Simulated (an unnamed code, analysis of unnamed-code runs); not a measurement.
# Charge state −2 of Cu_La in LaNbO4 (C2/c)

Wanted: the geometry of Cu_La at charge −2 in LaNbO4 (C2/c), and the states that it brings. We take a cell of 48 host atoms with 1 La taken out and 1 Cu put in.

Main program and level: unnamed code; plane-wave PAW DFT, LDA+U (3 eV); relaxation and single points of a defect supercell at fixed charge in a uniform background.

## 1. Starting point

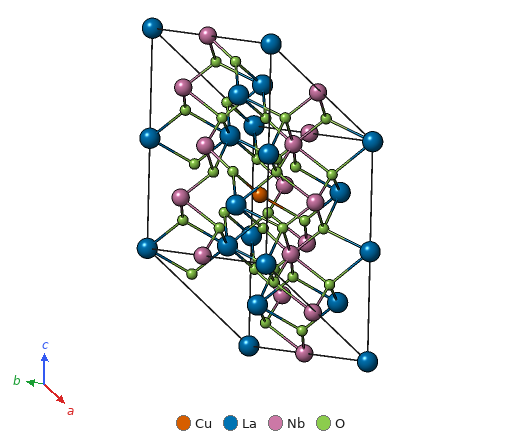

Start, viewed slightly off an axis; copper orange, lanthanum blue, niobium pink, oxygen green. Bonds to atoms that aren't drawn are left out. Some periodic images of atoms are drawn too.

The cell holds 48 atoms: 1 Cu, 7 La, 8 Nb and 32 O. Its edges and angles: a = 7.158 Å, b = 11.267 Å, c = 10.202 Å, α = 90.0°, β = 129.8°, γ = 90.0°. It derives from LaNbO4 (space group C2/c). Nearest the centre at fractional (0.000, 0.369, 0.375): Cu1 at 0.00 Å, O20 at 2.40 Å, O17 at 2.40 Å, O12 at 2.45 Å, O33 at 2.45 Å, O24 at 2.46 Å, O45 at 2.46 Å, O14 at 2.54 Å. The cell carries charge −2.

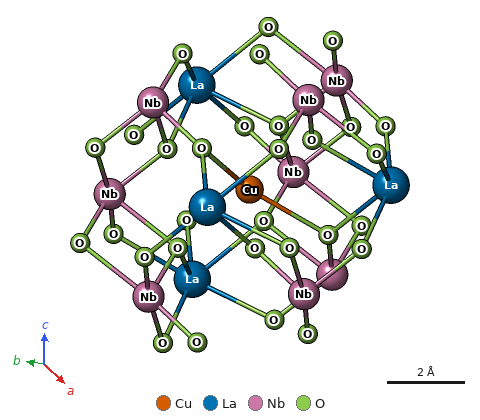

The atoms within 5 Å of the centre.

Screening for the image-charge correction: ε∞ = principal values (4.81, 4.83, 5.39), ε0 = principal values (15.08, 15.91, 33.39), computed on the host (DFPT, PBEsol, on the LDA cell), and a cell off the functional's own equilibrium shifts the ionic part.

The cell's shortest repeat is 7.2 Å.

## 2. Relaxation, LDA+U (3 eV)

Random displacements of about 0.05 Å break the site symmetry at the start, so that the relaxation can reach a distorted minimum if there is one. Forces are taken at the zone centre alone. The cell holds 2 electrons more than the neutral one, with a uniform background that keeps it neutral on the whole.

Input file qm2.relax_smeared/input.yaml:

```yaml
crystal:
  lattice:
    - [7.15764704, 0.0, 0.06930294]
    - [0.0, 11.26675316, 0.0]
    - [-6.59937187, 0.0, 7.78023185]
  atoms:
    - { symbol: Cu, position: [0.0, 0.36854841, 0.375] }
    - { symbol: La, position: [0.5, 0.86854841, 0.375] }
    - { symbol: La, position: [0.0, 0.63145159, 0.125] }
    - { symbol: La, position: [0.5, 0.13145159, 0.125] }
    - { symbol: Nb, position: [0.0, 0.90187347, 0.375] }
    - { symbol: Nb, position: [0.5, 0.40187347, 0.375] }
    - { symbol: Nb, position: [0.0, 0.09812653, 0.125] }
    - { symbol: Nb, position: [0.5, 0.59812653, 0.125] }
    - { symbol: O, position: [0.26798902, 0.46952128, 0.15099285] }
    - { symbol: O, position: [0.76798902, 0.96952128, 0.15099285] }
    - { symbol: O, position: [0.23201098, 0.96952128, 0.09900715] }
    - { symbol: O, position: [0.73201098, 0.46952128, 0.09900715] }
    - { symbol: O, position: [0.23201098, 0.03047872, 0.34900715] }
    - { symbol: O, position: [0.73201098, 0.53047872, 0.34900715] }
    - { symbol: O, position: [0.26798902, 0.53047872, 0.40099285] }
    - { symbol: O, position: [0.76798902, 0.03047872, 0.40099285] }
    - { symbol: O, position: [0.35069963, 0.29444149, 0.41900708] }
    - { symbol: O, position: [0.85069963, 0.79444149, 0.41900708] }
    - { symbol: O, position: [0.14930037, 0.79444149, 0.33099292] }
    - { symbol: O, position: [0.64930037, 0.29444149, 0.33099292] }
    - { symbol: O, position: [0.14930037, 0.20555851, 0.08099292] }
    - { symbol: O, position: [0.64930037, 0.70555851, 0.08099292] }
    - { symbol: O, position: [0.35069963, 0.70555851, 0.16900708] }
    - { symbol: O, position: [0.85069963, 0.20555851, 0.16900708] }
    - { symbol: La, position: [0.0, 0.36854841, 0.875] }
    - { symbol: La, position: [0.5, 0.86854841, 0.875] }
    - { symbol: La, position: [0.0, 0.63145159, 0.625] }
    - { symbol: La, position: [0.5, 0.13145159, 0.625] }
    - { symbol: Nb, position: [0.0, 0.90187347, 0.875] }
    - { symbol: Nb, position: [0.5, 0.40187347, 0.875] }
    - { symbol: Nb, position: [0.0, 0.09812653, 0.625] }
    - { symbol: Nb, position: [0.5, 0.59812653, 0.625] }
    - { symbol: O, position: [0.26798902, 0.46952128, 0.65099285] }
    - { symbol: O, position: [0.76798902, 0.96952128, 0.65099285] }
    - { symbol: O, position: [0.23201098, 0.96952128, 0.59900715] }
    - { symbol: O, position: [0.73201098, 0.46952128, 0.59900715] }
    - { symbol: O, position: [0.23201098, 0.03047872, 0.84900715] }
    - { symbol: O, position: [0.73201098, 0.53047872, 0.84900715] }
    - { symbol: O, position: [0.26798902, 0.53047872, 0.90099285] }
    - { symbol: O, position: [0.76798902, 0.03047872, 0.90099285] }
    - { symbol: O, position: [0.35069963, 0.29444149, 0.91900708] }
    - { symbol: O, position: [0.85069963, 0.79444149, 0.91900708] }
    - { symbol: O, position: [0.14930037, 0.79444149, 0.83099292] }
    - { symbol: O, position: [0.64930037, 0.29444149, 0.83099292] }
    - { symbol: O, position: [0.14930037, 0.20555851, 0.58099292] }
    - { symbol: O, position: [0.64930037, 0.70555851, 0.58099292] }
    - { symbol: O, position: [0.35069963, 0.70555851, 0.66900708] }
    - { symbol: O, position: [0.85069963, 0.20555851, 0.66900708] }
  host:
    repeats: [1, 1, 2]
    atoms:
      - { symbol: La, position: [0.0, 0.36854841, 0.75] }
      - { symbol: La, position: [0.5, 0.86854841, 0.75] }
      # ... 22 more atoms of the perfect host
total_charge: -2
basis:
  ecutwfc: 420
  xc_grid: 2
hamiltonian:
  xc: lda
  hubbard: { sites: [{ species: Cu, l: d, u_eff: 3.0 }] }
kpoints:
  mp_grid: { grid: [1, 1, 1] }
scf:
  occupations: { method: fermi_dirac, width: 0.01 }
  max_iter: 100
output:
  forces: true
  charged_corrections:
    epsilon: [[5.2, 0.0, -0.27], [0.0, 4.83, 0.0], [-0.27, 0.0, 5.0]]
    static_epsilon: [[26.35, 0.0, -8.57], [0.0, 15.08, 0.0], [-8.57, 0.0, 22.95]]
    defect_position: [0.0, 0.368548, 0.375]
relax:
  f_tol: 0.01
  max_steps: 80
  random_displacement: { amplitude: 0.05, seed: 7 }
checkpoint:
  write: "../qm2.relax_smeared.run"
  compress: false
  write_wavefunctions: true
  write_every: 100000
```

Run with:

```sh
$ dft run input.yaml --threads 4 --pin off --max-ram 7536MiB --backend cpu --events-out ev --progress --plain --runs-dir out
```

Numbers of over 12 decimals in the logs are rounded to 6 here.

Log:

```text
[... repeated set-up lines and file paths are left out, and long positions are rounded to six places ...]
Cu: projections on atomic orbitals take those of the free atom [Ne] 3s2 3p6 3d10 4s1, of charge +0.00 (hamiltonian.pseudopotentials.projection_atoms); the dataset's partial waves leave at most 2.0e-6 of an orbital's norm unspanned inside its sphere
La: projections on atomic orbitals take those of the free atom [Kr 4d10] 4f0 5s2 5p6 5d1 6s2, of charge +0.00 (hamiltonian.pseudopotentials.projection_atoms); the dataset's partial waves leave at most 1.9e-5 of an orbital's norm unspanned inside its sphere
Nb: projections on atomic orbitals take those of the free atom [Ar 3d10] 4s2 4p6 4d4 5s1, of charge +0.00 (hamiltonian.pseudopotentials.projection_atoms); the dataset's partial waves leave at most 4.9e-6 of an orbital's norm unspanned inside its sphere
O: projections on atomic orbitals take those of the free atom [He] 2s2 2p4, of charge +0.00 (hamiltonian.pseudopotentials.projection_atoms); the dataset's partial waves leave at most 1.9e-8 of an orbital's norm unspanned inside its sphere
Engine: dft, x86_64-unknown-linux-gnu
Pseudopotentials: kind: paw
Pseudopotential: Cu, paw, valence charge 19, recommended cutoff 420 eV (normal), Cu.paw
Pseudopotential: La, paw, valence charge 11, recommended cutoff 420 eV (normal), La.paw
Pseudopotential: Nb, paw, valence charge 13, recommended cutoff 420 eV (normal), Nb.paw
Pseudopotential: O, paw, valence charge 6, recommended cutoff 420 eV (normal), O.paw
Functional definition: SPW92
  exchange = slater_x
  correlation = pw_c
Crystal: 48 atoms, lattice volume = 632.578 Å³
Basis set: ecut = 420 eV, 12307 PW (Γ), exchange–correlation on 96×160×144 points (8 copies of the dense FFT grid, shifted against one another)
Bands: 245, of which v1, the nominal top of the filled ones, is band 197 counted from 1 (196 counted from 0)
Symmetry: 1 space group operations
k-points: 1
Non-local potential: Cu, projectors of the file, l = 0: 3, l = 1: 2, l = 2: 3, l = 3: 1
Non-local potential: La, projectors of the file, l = 0: 3, l = 1: 2, l = 2: 2, l = 3: 3
Non-local potential: Nb, projectors of the file, l = 0: 3, l = 1: 2, l = 2: 2, l = 3: 1
Non-local potential: O, projectors of the file, l = 0: 2, l = 1: 2, l = 2: 1
PAW form: soft (Blöchl's): semilocal exchange-correlation on the pseudo side does not see the compensation charge
PAW frozen core: Cu, regenerated for the run's functional, and the local potential with it (the file was generated under x = pbe(κ = 0.804, μ = 0.219515), c = pbe(β = 0.066725))
PAW frozen core: La, regenerated for the run's functional, and the local potential with it (the file was generated under x = pbe(κ = 0.804, μ = 0.219515), c = pbe(β = 0.066725))
PAW frozen core: Nb, regenerated for the run's functional, and the local potential with it (the file was generated under x = pbe(κ = 0.804, μ = 0.219515), c = pbe(β = 0.066725))
PAW frozen core: O, regenerated for the run's functional, and the local potential with it (the file was generated under x = pbe(κ = 0.804, μ = 0.219515), c = pbe(β = 0.066725))
PAW one-centre angular grid: Cu, 590 points (default); XC on 64 Gauss nodes
PAW one-centre angular grid: La, 590 points (default); XC on 64 Gauss nodes
PAW one-centre angular grid: Nb, 590 points (default); XC on 64 Gauss nodes
PAW one-centre angular grid: O, 110 points (default); XC on 64 Gauss nodes
Initial density: superposition of atomic densities (chi_scale 0.1, normalization cell, long waves of neutral atoms scaled as one to the charged cell's electrons under a Hubbard term (reshape's long-wave potential 0.27 eV rms, cloud 2.73 Å wide))
Initial wavefunctions: pseudopotential atomic-orbital guess
Functional: x = slater, c = lda
SCF iter   1: F=—  HF=-102456.982001 eV  |F-HF|=—  |Δ(HF+E_count)|=         —  Δρ=7.63e-2  dr2=8.53e1  ethr=3.10e-3  ⟨swp⟩=6.0  Hψ=838  notcnv=0
preconditioner: auto → Resta (q_TF=auto, 2.521 Å⁻¹)  ε∞=8.7  [insulator: Δε(μ)=1.206 eV  Ē_g=9.363 eV  σ=0.010 eV  W_gap=1.00  n_scr=168 (ndim 8)  ℏωp=25.9 eV  f_vac=0.000  D(μ)=0.00/eV (n_scr^D=0)  ε∞_Penn≈8.7]
SCF iter   2: F=—  HF=-102439.940522 eV  |F-HF|=—  |Δ(HF+E_count)|=    1.70e1  Δρ=3.67e-2  dr2=1.18e1  ethr=3.10e-3  ⟨swp⟩=5.0  Hψ=494  notcnv=0  defer=44
SCF iter   3: F=—  HF=-102437.651453 eV  |F-HF|=—  |Δ(HF+E_count)|=    2.29e0  Δρ=1.96e-2  dr2=2.10e0  ethr=2.99e-3  ⟨swp⟩=5.0  Hψ=489  notcnv=0  defer=44
SCF iter   4: F=—  HF=-102437.398198 eV  |F-HF|=—  |Δ(HF+E_count)|=   2.53e-1  Δρ=2.20e-2  dr2=2.32e0  ethr=5.34e-4  ⟨swp⟩=4.0  Hψ=493  notcnv=0  defer=44
SCF iter   5: F=—  HF=-102436.980673 eV  |F-HF|=—  |Δ(HF+E_count)|=   4.18e-1  Δρ=3.80e-3  dr2=1.46e-1  ethr=5.34e-4  ⟨swp⟩=7.0  Hψ=498  notcnv=0  defer=43
SCF iter   6: F=—  HF=-102436.958431 eV  |F-HF|=—  |Δ(HF+E_count)|=   2.22e-2  Δρ=2.25e-3  dr2=4.51e-2  ethr=3.72e-5  ⟨swp⟩=6.0  Hψ=416  notcnv=0  defer=43
SCF iter   7: F=—  HF=-102436.954333 eV  |F-HF|=—  |Δ(HF+E_count)|=   4.10e-3  Δρ=1.27e-3  dr2=1.30e-2  ethr=1.14e-5  ⟨swp⟩=5.0  Hψ=336  notcnv=0  defer=43
SCF iter   8: F=—  HF=-102436.953626 eV  |F-HF|=—  |Δ(HF+E_count)|=   7.07e-4  Δρ=4.48e-4  dr2=1.42e-3  ethr=3.29e-6  ⟨swp⟩=4.0  Hψ=334  notcnv=0  defer=43
SCF iter   9: F=—  HF=-102436.954763 eV  |F-HF|=—  |Δ(HF+E_count)|=   1.14e-3  Δρ=2.51e-4  dr2=3.75e-4  ethr=3.59e-7  ⟨swp⟩=2.0  Hψ=372  notcnv=0  defer=43
SCF iter  10: F=—  HF=-102436.954810 eV  |F-HF|=—  |Δ(HF+E_count)|=   4.70e-5  Δρ=1.26e-4  dr2=9.23e-5  ethr=9.52e-8  ⟨swp⟩=2.0  Hψ=327  notcnv=0  defer=43
SCF iter  11: F=—  HF=-102436.954809 eV  |F-HF|=—  |Δ(HF+E_count)|=   1.22e-6  Δρ=6.70e-5  dr2=2.85e-5  ethr=2.34e-8  ⟨swp⟩=2.0  Hψ=358  notcnv=0  defer=43
SCF iter  12: F=—  HF=-102436.954805 eV  |F-HF|=—  |Δ(HF+E_count)|=   4.38e-6  Δρ=1.68e-5  dr2=3.12e-6  ethr=7.23e-9  ⟨swp⟩=2.0  Hψ=359  notcnv=0  defer=43
SCF iter  13: F=-102436.954804 eV  HF=-102436.954805 eV  |F-HF|=6.66e-7  |Δ(HF+E_count)|=   1.15e-8  Δρ=1.34e-5  dr2=9.19e-7  ethr=6.35e-10  ⟨swp⟩=5.0  Hψ=845  notcnv=0
SCF 1 converged in 13 iterations: F = -102436.954804 eV  dr2 = 9.19e-7
  greatest PAW one-centre occupation: 1.001 electrons in one spin orbital (limit 2), on the Cu atom at site 0 (counted from 0), in its partial waves of l = 1
relax step   1: F+E_penalty+E_count = -102436.95480404 eV  Δ(F+E_penalty+E_count) = +0.000e0 eV  max|allowed force component| = 3.861e0 eV/Å  Δτ_max = 0.0000 Å  (13 SCF iters, dr2 threshold 2.50e-6 eV, accepted)
[... the SCF cycles and remarks between the steps are left out from here to the last step ...]
relax step   2: F+E_penalty+E_count = -102438.14471458 eV  Δ(F+E_penalty+E_count) = -1.190e0 eV  max|allowed force component| = 1.063e0 eV/Å  Δτ_max = 0.1948 Å  (7 SCF iters, dr2 threshold 1.00e-4 eV, accepted)
relax step   3: F+E_penalty+E_count = -102438.45916179 eV  Δ(F+E_penalty+E_count) = -3.144e-1 eV  max|allowed force component| = 5.842e-1 eV/Å  Δτ_max = 0.0925 Å  (6 SCF iters, dr2 threshold 7.06e-5 eV, accepted)
relax step   4: F+E_penalty+E_count = -102438.68616219 eV  Δ(F+E_penalty+E_count) = -2.270e-1 eV  max|allowed force component| = 3.490e-1 eV/Å  Δτ_max = 0.1931 Å  (7 SCF iters, dr2 threshold 2.59e-5 eV, accepted)
relax step   5: F+E_penalty+E_count = -102438.75993789 eV  Δ(F+E_penalty+E_count) = -7.378e-2 eV  max|allowed force component| = 3.731e-1 eV/Å  Δτ_max = 0.1950 Å  (6 SCF iters, dr2 threshold 3.68e-5 eV, accepted)
relax step   6: F+E_penalty+E_count = -102438.79430959 eV  Δ(F+E_penalty+E_count) = -3.437e-2 eV  max|allowed force component| = 1.983e-1 eV/Å  Δτ_max = 0.0845 Å  (6 SCF iters, dr2 threshold 4.97e-5 eV, accepted)
relax step   7: F+E_penalty+E_count = -102438.79937886 eV  Δ(F+E_penalty+E_count) = -5.069e-3 eV  max|allowed force component| = 1.431e-1 eV/Å  Δτ_max = 0.1215 Å  (7 SCF iters, dr2 threshold 1.11e-5 eV, accepted)
relax step   8: F+E_penalty+E_count = -102438.80852302 eV  Δ(F+E_penalty+E_count) = -9.144e-3 eV  max|allowed force component| = 7.845e-2 eV/Å  Δτ_max = 0.0712 Å  (7 SCF iters, dr2 threshold 5.78e-6 eV, accepted)
relax step   9: F+E_penalty+E_count = -102438.81108343 eV  Δ(F+E_penalty+E_count) = -2.560e-3 eV  max|allowed force component| = 4.467e-2 eV/Å  Δτ_max = 0.0161 Å  (6 SCF iters, dr2 threshold 1.85e-6 eV, accepted)
relax step  10: F+E_penalty+E_count = -102438.81164907 eV  Δ(F+E_penalty+E_count) = -5.656e-4 eV  max|allowed force component| = 1.074e-2 eV/Å  Δτ_max = 0.0167 Å  (6 SCF iters, dr2 threshold 6.00e-7 eV, accepted)
SCF iter   1: F=—  HF=-102438.810594 eV  |F-HF|=—  |Δ(HF+E_count)|=         —  Δρ=2.58e-4  dr2=1.37e-4  ethr=4.42e-7  ⟨swp⟩=5.0  Hψ=605  notcnv=0  defer=40
SCF iter   2: F=—  HF=-102438.810559 eV  |F-HF|=—  |Δ(HF+E_count)|=   3.51e-5  Δρ=1.35e-4  dr2=3.66e-5  ethr=3.49e-8  ⟨swp⟩=2.0  Hψ=361  notcnv=0  defer=40
SCF iter   3: F=—  HF=-102438.811693 eV  |F-HF|=—  |Δ(HF+E_count)|=   1.13e-3  Δρ=6.50e-5  dr2=2.30e-5  ethr=9.30e-9  ⟨swp⟩=2.0  Hψ=402  notcnv=0  defer=40
SCF iter   4: F=—  HF=-102438.811688 eV  |F-HF|=—  |Δ(HF+E_count)|=   4.62e-6  Δρ=1.78e-5  dr2=1.38e-6  ethr=5.84e-9  ⟨swp⟩=2.0  Hψ=402  notcnv=0  defer=40
SCF iter   5: F=—  HF=-102438.811688 eV  |F-HF|=—  |Δ(HF+E_count)|=   2.75e-7  Δρ=6.83e-6  dr2=1.89e-7  ethr=3.50e-10  ⟨swp⟩=2.0  Hψ=402  notcnv=0  defer=40
SCF iter   6: F=-102438.811688 eV  HF=-102438.811688 eV  |F-HF|=1.25e-8  |Δ(HF+E_count)|=   2.78e-8  Δρ=2.20e-6  dr2=2.91e-8  ethr=2.54e-11  ⟨swp⟩=5.0  Hψ=841  notcnv=0
SCF 11 converged in 6 iterations: F = -102438.811688 eV  dr2 = 2.91e-8
relax step  11: F+E_penalty+E_count = -102438.81168778 eV  Δ(F+E_penalty+E_count) = -3.871e-5 eV  max|allowed force component| = 2.586e-3 eV/Å  Δτ_max = 0.0080 Å  (6 SCF iters, accepted)
NSCF: frozen V_eff on 1 k-points
the band table was solved once a step of the walk had ended and its energy, with any forces and stress, was formed, with the checks that follow a solve (824 applications of the Hamiltonian). They found nothing against the state; [...]
SCF converged after 6 iterations
Free energy (F): -102438.811688 eV
Harris-Foulkes:  -102438.811688 eV  (|F-HF|=1.25e-8)
Internal energy: -102438.811688 eV  (E = F + TS)
E sigma→0 (E₀):  -102438.811688 eV
Fermi energy:    11.452503 eV
--- Per-component energies (eV) ---
  E_band       = -1788.523100
  E_kinetic    = 10447.699313
  E_local      = -27087.021860  (includes V_loc(G=0)·N_el)
  E_nonlocal   = 3684.739753
  E_hartree    = 10037.011645
  E_xc         = -4802.829240
  E_vxc        = -5870.109943  (∫ρ·V_xc dr)
  E_hubbard    = 0.233965  (on-site DFT+U / exact-exchange correction)
  E_vhub       = -14.293160  (the Hubbard potential's part of the band-sum identity)
  E_paw        = -66749.892763  (= ΣΔE_a)
  E_vpaw       = -3023.641955  (= ΣTr[D̂ρ^β])
  E_aug_tail   = 0.080728  (compensation charges beyond the density's cutoff)
  E_ewald      = -27978.048945
  E_core_change = 9.215717  (= ΣΔE_core)
  E_smearing   = -0.000000  (= −TS)
  E_closure    = 0.000000  (closes the sum)
  E_deformation_potential = -38.106897  (in the stress; not in F)
  Σ components = -102438.811688   (vs F -102438.811688, Δ=0.00e0)
--- Forces (eV/Å), atoms counted from 1 ---
  atom   1  Cu    -0.00087054     0.00071553    -0.00002162
  atom   2  La     0.00030228     0.00124720    -0.00036842
  [... 3 atoms left out ...]
  atom   6  Nb     0.00002073     0.00054722     0.00024881
  [... 5 atoms left out ...]
  atom  12  O     -0.00015552    -0.00023606    -0.00038962
  [... 1 atom left out ...]
  atom  14  O     -0.00030186     0.00116676    -0.00025068
  atom  15  O      0.00087742     0.00037805    -0.00045788
  [... 1 atom left out ...]
  atom  17  O     -0.00092979    -0.00008969     0.00023415
  [... 2 atoms left out ...]
  atom  20  O      0.00065727     0.00004713     0.00007710
  [... 3 atoms left out ...]
  atom  24  O      0.00032042     0.00015272    -0.00252244
  [... 8 atoms left out ...]
  atom  33  O      0.00008729     0.00030013    -0.00049872
  [... 11 atoms left out ...]
  atom  45  O     -0.00055012    -0.00047171     0.00254239
  [... 3 atoms left out ...]
  max |Σ_I F_I| component: 7.42e-5 eV/Å
--- Charged-cell corrections in eV (Makov–Payne, q = -2.000 e, ε = [[26.350, 0.000, -8.570], [0.000, 15.080, 0.000], [-8.570, 0.000, 22.950]]) ---
  F (periodic)     = -102438.811688  (uncorrected; the corrections below are reported, never added to it)
  E_corr1          = +0.403382  (monopole, q²α_M/2ε̄L, of the cell on which ε is isotropic)
  F Makov-Payne    = -102438.408306  (F + E_corr1; no measured alignment; for a localised charge, not one spread in a band: unchecked)
  no potential alignment in this run, which stands beside a crystal: run the host's input off dft write-host-input, and read the two finished runs by dft place-levels (neither reads a slab, a wire or a sheet, whose cell leaves a vacuum)
--- Band table (eV) ---
  k-point 0: bands = ["-98.1405", "-56.0734", "-55.9993", "-55.9833", [... 237 left out ...] "14.5562", "14.5658", "14.5695", "14.5726"]
Occupation matrices written to <dir>
--- Relaxed structure (11 steps of the walk, 11 accepted, 0 SCFs on fresh bases) ---
  F+E_penalty+E_count = -102438.81168778 eV   max|allowed force component| = 2.586e-3 eV/Å
  atoms:
    - { symbol: Cu, position: [0.001221, 0.308154, 0.374686] }
    - { symbol: La, position: [0.500133, 0.867287, 0.374513] }
    [... 3 atoms left out ...]
    - { symbol: Nb, position: [0.500190, 0.402073, 0.374507] }
    [... 5 atoms left out ...]
    - { symbol: O, position: [0.711022, 0.474369, 0.091097] }
    [... 1 atom left out ...]
    - { symbol: O, position: [0.705536, 0.542127, 0.344439] }
    - { symbol: O, position: [0.294591, 0.542176, 0.404620] }
    [... 1 atom left out ...]
    - { symbol: O, position: [0.344707, 0.295998, 0.414691] }
    [... 2 atoms left out ...]
    - { symbol: O, position: [0.655464, 0.295908, 0.334400] }
    [... 3 atoms left out ...]
    - { symbol: O, position: [0.856403, 0.205483, 0.167038] }
    [... 8 atoms left out ...]
    - { symbol: O, position: [0.289259, 0.474332, 0.657978] }
    [... 11 atoms left out ...]
    - { symbol: O, position: [0.143875, 0.205473, 0.581955] }
    [... 3 atoms left out ...]
```

Wall time 17 s (4 threads of AMD EPYC 9R45, shared host); peak memory 1 GiB.

[end of part 1 of 2]

[Logs are printed without paths, hosts, clocks, repeated set-up lines and the standing remarks that a program may print on its own settings, such as how far it seeks lower states.]

[Hosts, paths, dates, database ids (printed as entryN), source tags and the programs' standing remarks are cut or masked in the printed files.]

[A defect's name tells the site on which it was built; relaxed atoms can leave that site.]

[For some hosts the program warned that the k-mesh of the response run may be too coarse for force constants and the static dielectric constant; such warnings are not shown here.]
